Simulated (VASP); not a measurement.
# ZnSe and CdSe side by side

ZnSe and CdSe in one structure type (F4̄3m), both from a TB-mBJ calculation with spin–orbit coupling by VASP. They differ in one element alone, Zn and Cd, which stand in one column of the periodic table. Each panel has its zero at its own valence-band top.

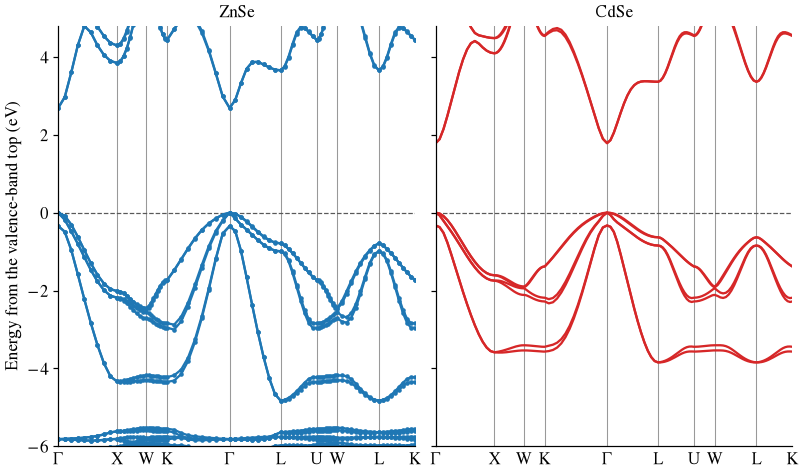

| compound | a (Å) | gap on the path (eV) | kind | valence top | conduction bottom |
| --- | --- | --- | --- | --- | --- |
| ZnSe | 5.67 | 2.69 | direct | Γ | Γ |
| CdSe | 6.14 | 1.79 | direct | Γ | Γ |

From ZnSe to CdSe the gap falls, from 2.69 to 1.79 eV. Both gaps are direct on this path. Spin–orbit coupling is included.

What the underlying runs cost (VASP, SCF and bands, TB-mBJ, spin-orbit, 2 atoms), all on 4 MPI ranks of Intel Xeon 6975P-C (Granite Rapids), shared host:

| formula | k-mesh | cutoff | wall time |
| --- | --- | --- | --- |
| ZnSe | 6×6×6 | 350 eV | 31 s |
| CdSe | 5×5×5 | 400 eV | 70 s |
